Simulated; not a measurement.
# Heat capacity of TaC from its phonons

TaC, cubic, space group Fm3̄m (No. 225), with a = 4.414 Å. The phonons behind the curve were computed with LDA from force constants that density-functional perturbation theory gave on 4 × 4 × 4 wavevectors (a plane-wave cutoff of 420 eV and 16 × 16 × 16 k-points), at the computed lattice constants.

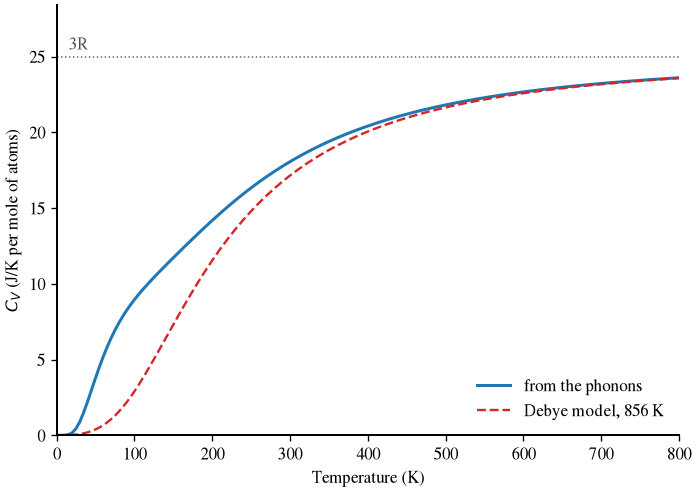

At 300 K the heat capacity is 18.1 J/K per mole of atoms, 72 % of the classical 3R = 24.9. Half of 3R is reached at 165 K and 90 % at 570 K. The highest phonon frequency is 707 cm⁻¹, which corresponds to 1017 K: far below that temperature the stiffest modes are hardly excited. The dashed line is a Debye model with 856 K, taken from the second moment of the spectrum. It departs most near 95 K, where it is 6.1 J/K lower than the sum over the computed modes. All of this is harmonic, at constant volume.

Run time: 4.2 min on 4 threads of Intel Xeon Platinum 8259CL at 2.50GHz (Skylake/Cascade Lake), shared host (DFPT phonons, LDA, TaC, 2 atoms, k-mesh 16×16×16, cutoff 420 eV, q-mesh 4×4×4).
